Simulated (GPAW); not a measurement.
# S K ELNES/XANES of TlS (R-3m) from DFT, part 2 of 3

How does the S K edge of TlS (R-3m) move when the bonds are compressed or stretched?

GPAW 26.7.0; X-ray absorption from dipole matrix elements to empty bands, plane-wave PAW LDA.

So far. Step 2 (The field without a hole): The mesh shows no gap, so the system is treated as a metal and the core electron is put at the Fermi level (neutral cell).

## (4) Spectrum with XCH, S atom 3

The holes are 6.9 Å apart. In GPAW the data set carries the hole's charge, so charge=0 means a charged cell and charge=-1 a neutral one. The excited electron is kept in the cell, where it fills the lowest empty states and screens the hole. After the field has converged, empty bands are computed with the density fixed and the dipole matrix elements are summed.

The absorber has 3 Tl at 2.75 Å and 3 Tl at 3.16 Å (distorted octahedral, site symmetry 3m).

xas.py

```python
import numpy as np
from ase import Atoms
from ase.parallel import parprint, paropen
from gpaw import GPAW, PW, FermiDirac, Mixer, MixerDif, setup_paths
from gpaw.test import gen
setup_paths.insert(0, '.')
gen('S', name='fch1s', xcname='LDA', corehole=(1, 0, 1), write_xml=True)
from gpaw.mpi import world
world.barrier()

atoms = Atoms('Tl6S6',
    cell=[[0, 6.93282521, 0],
     [6.00400275, 3.4664126, 0],
     [-2.00133425, -1.15547087, -7.30351667]],
    scaled_positions=[[0, 0.5, 0.5],
     [0.33333333, 0.83333333, 0.5],
     [0.66666667, 0.16666667, 0.5],
     [0, 0, 0],
     [0.33333333, 0.33333333, 0],
     [0.66666667, 0.66666667, 0],
     [0, 0.73510346, 0.20531038],
     [0.33333333, 0.06843679, 0.20531038],
     [0.66666667, 0.40177013, 0.20531038],
     [0, 0.26489654, 0.79468962],
     [0.33333333, 0.59822987, 0.79468962],
     [0.66666667, 0.93156321, 0.79468962]],
    pbc=True)
atoms.calc = calc = GPAW(legacy_gpaw=True, mode=PW(430), xc='LDA', setups={6: 'fch1s'},
    kpts={'size': (3, 3, 3), 'gamma': True}, occupations=FermiDirac(0.1),
    charge=-1, mixer=Mixer(0.1, 5, 50), maxiter=150,
    convergence={'density': 0.0001}, txt='scf.txt')
energy = atoms.get_potential_energy() + calc.get_reference_energy()
ef = calc.get_fermi_level()
out = dict(energy=energy, fermi=ef, forces=atoms.get_forces().tolist())
parprint(f'all-electron energy {energy:.4f} eV, Fermi level {ef:.4f} eV')
ev = np.array([[calc.get_eigenvalues(k, s) for k in range(len(calc.get_ibz_k_points()))] for s in range(calc.get_number_of_spins())])
out['homo'], out['lumo'], out['counts'] = ev[ev < ef].max(), ev[ev > ef].min(), sorted(set((ev < ef).sum((0, 2)).tolist()))
out['filled'] = (ev[:, 0] < ef).sum(1).tolist()

from ase.units import Ha
from gpaw.xas import dipole_matrix_elements
nb = int(calc.get_number_of_electrons() / 2) + 183
top, nb = nb, nb + 8 + nb // 12
nscf = calc.fixed_density(kpts={'size': (4, 4, 3), 'gamma': True}, nbands=nb,
    convergence={'bands': top, 'eigenstates': 1e-5}, maxiter=60, txt='nscf.txt')
cell = atoms.cell.array
ops = [cell.T @ U.T @ np.linalg.inv(cell.T) for U in nscf.wfs.kd.symmetry.op_scc]
E = np.arange(-6, 34, 0.1)
fwhm = np.interp(E, [4, 25], [0.9, 3.5])
Y, X, zero, highest = 0, 0, 1e9, 1e9
for spin in range(nscf.get_number_of_spins()):
    wfs = nscf.wfs
    A = dipole_matrix_elements(wfs.setups[6])
    eps = np.zeros((wfs.kd.nibzkpts, nb))
    d = np.zeros((3, A.shape[1], wfs.kd.nibzkpts, nb), complex)
    for kpt in wfs.kpt_u:
        if kpt.s == spin and 6 in kpt.P_ani:
            eps[kpt.k] = kpt.eps_n * Ha
            d[:, :, kpt.k] = (kpt.weight * wfs.nspins / 2) ** 0.5 * np.inner(A, kpt.P_ani[6])
    world.sum(eps)
    world.sum(d)
    T = np.einsum('amkn,bmkn->abkn', d, d.conj()).real
    T = sum(np.einsum('ai,ijkn,bj->abkn', R, T, R) for R in ops) / len(ops)
    empty = eps > ef
    zero, highest = min(zero, eps[empty].min()), min(highest, eps[:, top - 1].min())
    lines = [(eps, T, empty)] if spin == 0 else lines + [(eps, T, empty)]
for eps, T, empty in lines:
    f = np.einsum('aakn->akn', T).reshape(3, -1)
    x = eps.ravel() - zero
    w = np.interp(x, E, fwhm) / 2.35482
    g = np.exp(-0.5 * ((E[:, None] - x) / w) ** 2) / (w * (2 * np.pi) ** 0.5)
    Y = Y + (f * empty.ravel()) @ g.T
    X = X + (f * ~empty.ravel()) @ g.T
out.update(E=E.round(2).tolist(), xas=Y.tolist(), xes=X.tolist(), zero=zero, valid=highest - zero, nk=len(eps), nb=nb)
for i in range(0, len(E), 10):
    parprint(f'{E[i]:7.2f}', *(f'{v:10.3e}' for v in Y[:, i]))
import json
with paropen('out.json', 'w') as f:
    json.dump(out, f)
```

Launch:

```console
> OMP_NUM_THREADS=1 mpirun -n 2 gpaw python xas.py
```

Numbers of over 12 decimals in the logs are rounded to 6 here.

The program printed:

```text
Input parameters:
  charge: -1
  convergence: {density: 0.0001}
  kpts: {gamma: True,
         size: (3, 3, 3)}
  maxiter: 150
  mixer: {backend: pulay,
          beta: 0.1,
          method: separate,
          nmaxold: 5,
          weight: 50}
  mode: {ecut: 430.0,
         name: pw}
  occupations: {fixmagmom: False,
                name: fermi-dirac,
                width: 0.1}
  setups: {6: fch1s}

Initialize ...

[... PAW data sets ...]

Reference energy: -3360949.498901  # eV

Spin-paired calculation

[... convergence settings ...]
Symmetries present (total): 1
  [... symmetry matrices ...]

27 k-points: 3 x 3 x 3 Monkhorst-Pack grid
14 k-points in the irreducible part of the Brillouin zone
       k-points in crystal coordinates                weights
   0:     0.00000000    0.00000000    0.00000000          1/27
   1:     0.00000000    0.00000000    0.33333333          2/27
   2:     0.00000000    0.33333333   -0.33333333          2/27
   3:     0.00000000    0.33333333    0.00000000          2/27
   4:     0.00000000    0.33333333    0.33333333          2/27
   5:     0.33333333   -0.33333333   -0.33333333          2/27
   6:     0.33333333   -0.33333333    0.00000000          2/27
   7:     0.33333333   -0.33333333    0.33333333          2/27
   8:     0.33333333    0.00000000   -0.33333333          2/27
   9:     0.33333333    0.00000000    0.00000000          2/27
          ...
  13:     0.33333333    0.33333333    0.33333333          2/27

Wave functions: Plane wave expansion
  Cutoff energy: 430.000 eV
  Number of coefficients (min, max): 6107, 6174
  Pulay-stress correction: 0.000000 eV/Ang^3 (de/decut=0.000000)
  Using FFTW library
  Wavefunction extrapolation:
    Improved wavefunction reuse through dual PAW basis

Occupation numbers: Fermi-Dirac:
  width: 0.1000  # eV

Eigensolver
   Davidson(niter=2)

Densities:
  Coarse grid: 35*35*40 grid
  Fine grid: 70*70*80 grid
  Total Charge: 0.000000

Density mixing:
  Method: separate
  Backend: pulay
  Linear mixing parameter: 0.1
  old densities: 5
  Width of damping distribution: 1.1
  Damping of long wavelength oscillations: 50

[... Hamiltonian set-up ...]
Number of atoms: 12
Number of atomic orbitals: 78
Number of bands in calculation: 73
Number of valence electrons: 115
Bands to converge: occupied

... initialized

Initializing position-dependent things.

Density initialized from atomic densities
Creating initial wave functions:
  73 bands from LCAO basis set

                      Tl

              TlS

       Tl
         S         S
          Tl        Tl
                      S
             Tl
              S

       S

Atomic positions and initial magnetic moments

Positions:
   0 Tl     2.001334    1.155471   -3.651758    ( 0.0000,  0.0000,  0.0000)
   1 Tl     4.002668    4.621883   -3.651758    ( 0.0000,  0.0000,  0.0000)
   2 Tl     0.000000    4.621884   -3.651758    ( 0.0000,  0.0000,  0.0000)
   3 Tl     0.000000    0.000000    0.000000    ( 0.0000,  0.0000,  0.0000)
   4 Tl     2.001334    3.466413    0.000000    ( 0.0000,  0.0000,  0.0000)
   5 Tl     4.002669    6.932825    0.000000    ( 0.0000,  0.0000,  0.0000)
   6 S      4.002668    2.310942   -1.499488    ( 0.0000,  0.0000,  0.0000)
   7 S     -0.000000    2.310942   -1.499488    ( 0.0000,  0.0000,  0.0000)
   8 S      2.001334    5.777354   -1.499488    ( 0.0000,  0.0000,  0.0000)
   9 S     -0.000000   -0.000000   -5.804029    ( 0.0000,  0.0000,  0.0000)
  10 S      2.001334    3.466413   -5.804029    ( 0.0000,  0.0000,  0.0000)
  11 S      4.002669    6.932825   -5.804029    ( 0.0000,  0.0000,  0.0000)

Unit cell:
           periodic     x           y           z      points  spacing
  1. axis:    yes    0.000000    6.932825    0.000000    35     0.1715
  2. axis:    yes    6.004003    3.466413    0.000000    35     0.1654
  3. axis:    yes   -2.001334   -1.155471   -7.303517    40     0.1826

  Lengths:   6.932825   6.932825   7.660405
  Angles:  107.558149  98.675422  60.000000

Effective grid spacing dv^(1/3) = 0.1838

iter:   1   -68.211856
iter:   2   -65.342220   -1.58  -1.23
iter:   3   -62.138849   -1.12  -1.32
iter:   4   -62.042413   -2.45  -1.54
iter:   5   -61.899147   -2.17  -1.63
iter:   6   -61.855831   -3.19  -1.90
iter:   7   -61.853422c  -3.88  -2.27
iter:   8   -61.847158c  -3.79  -2.52
iter:   9   -61.846827c  -4.73  -2.97
iter:  10   -61.846690c  -5.49  -3.08
iter:  11   -61.846695c  -5.30  -3.16
iter:  12   -61.846722c  -5.79  -3.52
iter:  13   -61.846724c  -6.35  -3.69
iter:  14   -61.846705c  -6.54  -3.73
iter:  15   -61.846692c  -6.78  -4.07c
iter:  16   -61.846695c  -7.85c -4.31c

Converged after 16 iterations.

Dipole moment: (0.167300, 0.096591, 0.217677) |e|*Ang

Energy contributions relative to reference atoms: (reference = -3360949.498901)

Kinetic:        +73.623936
Potential:      -74.981324
External:        +0.000000
XC:             -60.790134
Entropy (-ST):   -0.147923
Local:           +0.374789
SIC:             +0.000000
--------------------------
Free energy:    -61.920656
Extrapolated:   -61.846695

Showing only first 2 kpts
 Kpt  Band  Eigenvalues  Occupancy
  0    55      4.36662    1.99999
  0    56      4.41559    1.99999
  0    57      5.68892    0.67298
  0    58      5.89790    0.11807

  1    55      4.37598    1.99999
  1    56      4.43287    1.99999
  1    57      5.72588    0.51898
[...]
Fermi level: 5.62102

No gap
No difference between direct/indirect transitions

Forces in eV/Ang:
  0 Tl   -0.17246   -0.09957   -0.25130
  1 Tl    0.00472    0.19822   -0.24733
  2 Tl    0.17402   -0.09502   -0.24733
  3 Tl    0.56153    0.32420    0.57712
  4 Tl   -0.56360    0.33050    0.61512
  5 Tl    0.00442   -0.65334    0.61512
  6 S     0.02644    0.01526   -0.72716
  7 S    -0.02416    0.01767   -0.38931
  8 S     0.00322   -0.02976   -0.38931
  9 S     0.26714    0.15423    0.16480
 10 S    -0.07017   -0.20362    0.13943
 11 S    -0.21142    0.04104    0.13943
Scalar-relativistic atomic LDA calculation for S (Sulfur, Z=16)
Core hole in 1s state (1s occupation: 1.0)
450 radial gridpoints.
|------------------------------------------------|
|------------------------------------------------|
[... the atom generator's iteration count ...]

Energy contributions:
-------------------------
Kinetic:     +307.027779
XC:           -20.036781
Potential:   -593.463960
-------------------------
Total:       -306.472962

state      eigenvalue         ekin         rmax
-----------------------------------------------
1s^1.0 :   -94.587655   125.271961        0.063
2s^2.0 :    -9.346963    20.537295        0.374
2p^6.0 :    -7.528664    20.376522        0.303
3s^2.0 :    -1.141348     3.532854        1.290
3p^4.0 :    -0.722112     2.839097        1.384
-----------------------------------------------
(units: Bohr and Hartree)

Generating PAW setup
Kinetic energy of the core from tauc = 289.375410
Cutoffs:
rc(s)=1.840
rc(p)=1.850
rc(d)=1.700
rc(vbar)=1.720
rc(comp)=1.430
rc(nct)=1.850

Kinetic energy of the core states: 288.605682
Charge: 1.0
Core electrons: 9.0
Valence electrons: 6.0
Pseudo-core charge: 0.024693
Shape function alpha=4.890
Pseudo-electron charge 6.344591
state    eigenvalue         norm
--------------------------------
3s(2) :    -1.141348     1.235204
*s    :    -0.141348
3p(4) :    -0.722112     0.962372
*p    :     0.277888
*d    :     0.000000
--------------------------------

Diagonalizing with gridspacing h=0.050

state   all-electron     PAW
-------------------------------
3s:      -1.141348    -1.142157
3p:      -0.722112    -0.722797
*d:                   -0.153507
*f:                   -0.016109
-------------------------------
all-electron energy -3361011.3456 eV, Fermi level 5.6210 eV
[...]
31.00  2.615e-06  2.619e-06  2.479e-06
  32.00  2.536e-06  2.542e-06  2.371e-06
  33.00  2.398e-06  2.397e-06  2.173e-06
```

The job ended after 12 min (2 MPI ranks of Arm Neoverse V2, shared host; peak memory 0.84 GiB; 25 min of CPU time).

The S K spectrum, S atom 3, excited-electron core hole (neutral cell) (energy from the lowest empty level; intensity scaled to a mean of 1 over the first 20 eV; polarised curves are means over the symmetry-equivalent atoms):

```csv
E (eV),isotropic,ε ⊥ c,ε ∥ c
-2.0,0.00,0.00,0.00
-0.5,0.19,0.20,0.15
1.0,0.67,0.61,0.78
2.5,0.68,0.64,0.76
4.0,1.54,1.66,1.30
5.5,2.41,2.37,2.49
7.0,0.67,0.79,0.44
8.5,0.30,0.31,0.29
10.0,0.52,0.48,0.60
11.5,0.67,0.56,0.90
13.0,0.97,1.00,0.92
14.5,1.06,1.11,0.95
16.0,1.14,1.15,1.12
17.5,1.12,1.05,1.26
19.0,1.07,1.01,1.20
20.5,1.06,1.04,1.10
22.0,1.14,1.17,1.09
23.5,1.18,1.23,1.08
25.0,1.07,1.11,0.99
26.5,1.00,1.02,0.96
28.0,1.01,1.02,1.01
29.5,1.08,1.09,1.06
31.0,1.10,1.12,1.06
```

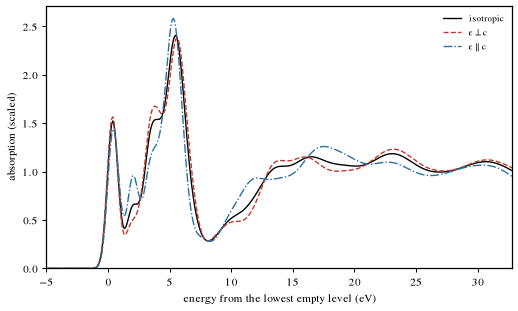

The S K edge, S atom 3, excited-electron core hole (neutral cell): main maxima at 0.4, 5.5 and 23.1 eV.

Main maxima below 24 eV (height): 0.4 eV (1.52), 5.5 eV (2.41), 16.5 eV (1.15) and 23.1 eV (1.19). A K edge sees empty p states on the absorber.

The total-energy difference is 2472.66 eV. One term is added: -16.82 eV, since the hole is spin-paired here and a spin-polarised one costs that much less in the free atom (computed apart). The photon energy is then 2455.84 eV. The functional leaves an error in such absolute values: in the free atom LDA prices this hole 9.1 eV below PBE (computed apart), and PBE is itself good to a few eV.

## (5) Reference energy of the supercell

The cell changes for the next run, so it gets a reference energy of its own.

The cell differs from the one that the last finished run ended in (a 6.933 → 6.718 Å, b 6.933 → 6.718 Å, c 7.660 → 7.423 Å).

scf.py

```python
import numpy as np
from ase import Atoms
from ase.parallel import parprint, paropen
from gpaw import GPAW, PW, FermiDirac, Mixer, MixerDif, setup_paths
from gpaw.test import gen
setup_paths.insert(0, '.')
gen('S', name='nch1s', xcname='LDA', corehole=(1, 0, 0), write_xml=True)
from gpaw.mpi import world
world.barrier()

atoms = Atoms('Tl6S6',
    cell=[[0, 6.71826888, 0],
     [5.81819152, 3.35913444, 0],
     [-1.93939717, -1.11971148, -7.07748823]],
    scaled_positions=[[0, 0.5, 0.5],
     [0.33333333, 0.83333333, 0.5],
     [0.66666667, 0.16666667, 0.5],
     [0, 0, 0],
     [0.33333333, 0.33333333, 0],
     [0.66666667, 0.66666667, 0],
     [0, 0.73510346, 0.20531038],
     [0.33333333, 0.06843679, 0.20531038],
     [0.66666667, 0.40177013, 0.20531038],
     [0, 0.26489654, 0.79468962],
     [0.33333333, 0.59822987, 0.79468962],
     [0.66666667, 0.93156321, 0.79468962]],
    pbc=True)
atoms.calc = calc = GPAW(legacy_gpaw=True, mode=PW(430), xc='LDA', setups={6: 'nch1s'},
    kpts={'size': (3, 3, 3), 'gamma': True}, occupations=FermiDirac(0.1),
    charge=0, mixer=Mixer(0.1, 5, 50), maxiter=150,
    convergence={'density': 0.0001}, txt='scf.txt')
energy = atoms.get_potential_energy() + calc.get_reference_energy()
ef = calc.get_fermi_level()
out = dict(energy=energy, fermi=ef, forces=atoms.get_forces().tolist())
parprint(f'all-electron energy {energy:.4f} eV, Fermi level {ef:.4f} eV')
ev = np.array([[calc.get_eigenvalues(k, s) for k in range(len(calc.get_ibz_k_points()))] for s in range(calc.get_number_of_spins())])
out['homo'], out['lumo'], out['counts'] = ev[ev < ef].max(), ev[ev > ef].min(), sorted(set((ev < ef).sum((0, 2)).tolist()))
out['filled'] = (ev[:, 0] < ef).sum(1).tolist()
import json
with paropen('out.json', 'w') as f:
    json.dump(out, f)
```

Launch:

```console
> OMP_NUM_THREADS=1 mpirun -n 2 gpaw python scf.py
```

The program printed:

```text
Input parameters:
  convergence: {density: 0.0001}
  kpts: {gamma: True,
         size: (3, 3, 3)}
  maxiter: 150
  mixer: {backend: pulay,
          beta: 0.1,
          method: separate,
          nmaxold: 5,
          weight: 50}
  mode: {ecut: 430.0,
         name: pw}
  occupations: {fixmagmom: False,
                name: fermi-dirac,
                width: 0.1}
  setups: {6: nch1s}

Initialize ...

[...]
3s(2) :    -0.634959     1.191395
*s    :     0.365041
3p(4) :    -0.261139     0.997058
*p    :     0.738861
*d    :     0.000000
--------------------------------

Diagonalizing with gridspacing h=0.050

state   all-electron     PAW
-------------------------------
3s:      -0.634959    -0.635587
3p:      -0.261139    -0.261554
*d:                    0.043150
*f:                    0.074695
-------------------------------
all-electron energy -3363484.2497 eV, Fermi level 6.6095 eV
[key lines of the parts left out:]
Converged after 14 iterations.
Dipole moment: (0.000000, 0.000000, 0.000000) |e|*Ang
Free energy:    -49.748511
Fermi level: 6.60946
```

The job ended after 68 s (2 MPI ranks; peak memory 0.33 GiB).

Reference energy: -3363484.250 eV with the cores included.

## (6) Spectrum with XCH, S atom 3

Shorter bonds are expected to push antibonding states and scattering resonances up, and longer ones down; the cell is scaled to test that.

Changed against the first core-hole run: volume scale from 1 to 0.91.

xas.py, as its differences from that of step 4:

```diff
@@ -11,5 +11,5 @@
 atoms = Atoms('Tl6S6',
-    cell=[[0, 6.93282521, 0],
-     [6.00400275, 3.4664126, 0],
-     [-2.00133425, -1.15547087, -7.30351667]],
+    cell=[[0, 6.71826888, 0],
+     [5.81819152, 3.35913444, 0],
+     [-1.93939717, -1.11971148, -7.07748823]],
     scaled_positions=[[0, 0.5, 0.5],
@@ -41,3 +41,3 @@
 from gpaw.xas import dipole_matrix_elements
-nb = int(calc.get_number_of_electrons() / 2) + 183
+nb = int(calc.get_number_of_electrons() / 2) + 167
 top, nb = nb, nb + 8 + nb // 12
```

Launch:

```console
> OMP_NUM_THREADS=1 mpirun -n 2 gpaw python xas.py
```

The program printed:

```text
Input parameters:
  charge: -1
  convergence: {density: 0.0001}
  kpts: {gamma: True,
         size: (3, 3, 3)}
  maxiter: 150
  mixer: {backend: pulay,
          beta: 0.1,
          method: separate,
          nmaxold: 5,
          weight: 50}
  mode: {ecut: 430.0,
         name: pw}
  occupations: {fixmagmom: False,
                name: fermi-dirac,
                width: 0.1}
  setups: {6: fch1s}

Initialize ...

[...]
*p    :     0.277888
*d    :     0.000000
--------------------------------

Diagonalizing with gridspacing h=0.050

state   all-electron     PAW
-------------------------------
3s:      -1.141348    -1.142157
3p:      -0.722112    -0.722797
*d:                   -0.153507
*f:                   -0.016109
-------------------------------
all-electron energy -3361011.2874 eV, Fermi level 6.8856 eV
[...]
32.00  2.629e-06  2.632e-06  2.584e-06
  33.00  2.582e-06  2.590e-06  2.517e-06
[key lines of the parts left out:]
Converged after 16 iterations.
Dipole moment: (0.164549, 0.095003, 0.213207) |e|*Ang
Free energy:    -61.854312
Fermi level: 6.88557
```

It took 10 min on 2 MPI ranks; peak memory 0.77 GiB; 21 min of CPU time.

| E (eV) | first run | this run |
| --- | --- | --- |
| -2.0 | 0.00 | 0.00 |
| -1.0 | 0.01 | 0.01 |
| 0.0 | 1.02 | 0.88 |
| 1.0 | 0.67 | 0.85 |
| 2.0 | 0.65 | 0.71 |
| 3.0 | 1.01 | 1.10 |
| 4.0 | 1.54 | 1.57 |
| 5.0 | 2.09 | 1.96 |
| 6.0 | 1.99 | 1.94 |
| 7.0 | 0.67 | 0.89 |
| 8.0 | 0.29 | 0.38 |
| 9.0 | 0.37 | 0.39 |
| 10.0 | 0.52 | 0.52 |
| 11.0 | 0.60 | 0.56 |
| 12.0 | 0.77 | 0.68 |
| 13.0 | 0.97 | 0.87 |
| 14.0 | 1.05 | 1.02 |
| 15.0 | 1.07 | 1.04 |
| 16.0 | 1.14 | 1.09 |
| 17.0 | 1.14 | 1.12 |
| 18.0 | 1.09 | 1.08 |
| 19.0 | 1.07 | 1.03 |
| 20.0 | 1.06 | 1.02 |
| 21.0 | 1.08 | 1.01 |
| 22.0 | 1.14 | 1.03 |
| 23.0 | 1.19 | 1.10 |
| 24.0 | 1.15 | 1.16 |
| 25.0 | 1.07 | 1.14 |
| 26.0 | 1.01 | 1.07 |
| 27.0 | 1.00 | 1.01 |
| 28.0 | 1.01 | 0.99 |
| 29.0 | 1.05 | 1.00 |
| 30.0 | 1.09 | 1.03 |
| 31.0 | 1.10 | 1.08 |
| 32.0 | 1.06 | 1.10 |

Against the first run the r.m.s. difference is 8 %. The highest intensity below 16 eV goes from 5.5 eV (2.41) to 5.5 eV (2.29).

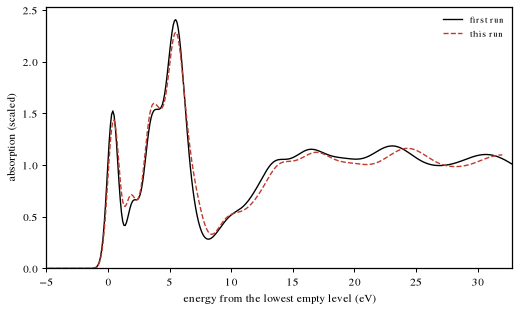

The effect of the change (volume scale from 1 to 0.91).

The photon energy of the zero moves by +0.30 eV.

## (7) Supercell without a hole, the energy reference

The cell changes for the next run, so it gets a reference energy of its own.

The cell differs from the one that the last finished run ended in (a 6.718 → 6.791 Å, b 6.718 → 6.791 Å, c 7.423 → 7.504 Å).

scf.py, as its differences from that of step 5:

```diff
@@ -11,5 +11,5 @@
 atoms = Atoms('Tl6S6',
-    cell=[[0, 6.71826888, 0],
-     [5.81819152, 3.35913444, 0],
-     [-1.93939717, -1.11971148, -7.07748823]],
+    cell=[[0, 6.79129927, 0],
+     [5.88143769, 3.39564963, 0],
+     [-1.96047923, -1.13188321, -7.15442348]],
     scaled_positions=[[0, 0.5, 0.5],
```

Launch:

```console
> OMP_NUM_THREADS=1 mpirun -n 2 gpaw python scf.py
```

The program printed:

```text
Input parameters:
  convergence: {density: 0.0001}
  kpts: {gamma: True,
         size: (3, 3, 3)}
  maxiter: 150
  mixer: {backend: pulay,
          beta: 0.1,
          method: separate,
          nmaxold: 5,
          weight: 50}
  mode: {ecut: 430.0,
         name: pw}
  occupations: {fixmagmom: False,
                name: fermi-dirac,
                width: 0.1}
  setups: {6: nch1s}

Initialize ...

[...]
3s(2) :    -0.634959     1.191395
*s    :     0.365041
3p(4) :    -0.261139     0.997058
*p    :     0.738861
*d    :     0.000000
--------------------------------

Diagonalizing with gridspacing h=0.050

state   all-electron     PAW
-------------------------------
3s:      -0.634959    -0.635587
3p:      -0.261139    -0.261554
*d:                    0.043150
*f:                    0.074695
-------------------------------
all-electron energy -3363484.2763 eV, Fermi level 6.1613 eV
[key lines of the parts left out:]
Converged after 14 iterations.
Dipole moment: (0.000000, 0.000000, 0.000000) |e|*Ang
Free energy:    -49.774079
Fermi level: 6.16132
```

Elapsed: 51 s, on 2 MPI ranks; peak memory 0.32 GiB.

Reference energy: -3363484.276 eV with the cores included.

[end of part 2 of 3]

[Banner, clock and machine lines of the logs are left out without a mark of their own.]

[Logs are printed without paths, hosts, clocks, repeated set-up lines and the standing remarks that a program may print on its own settings, such as how far it seeks lower states.]

[Hosts, paths, dates, database ids (printed as entryN), source tags and the programs' standing remarks are cut or masked in the printed files.]

[Lists of maxima count a maximum above −3 eV only where it reaches 4 % of the highest in the window and stands out from its surroundings by 2 % of it (1.5 % where it reaches 55 %); shoulders and weaker maxima are passed over, and of the rest the first, up to two pre-edge ones and the few strongest are named.]
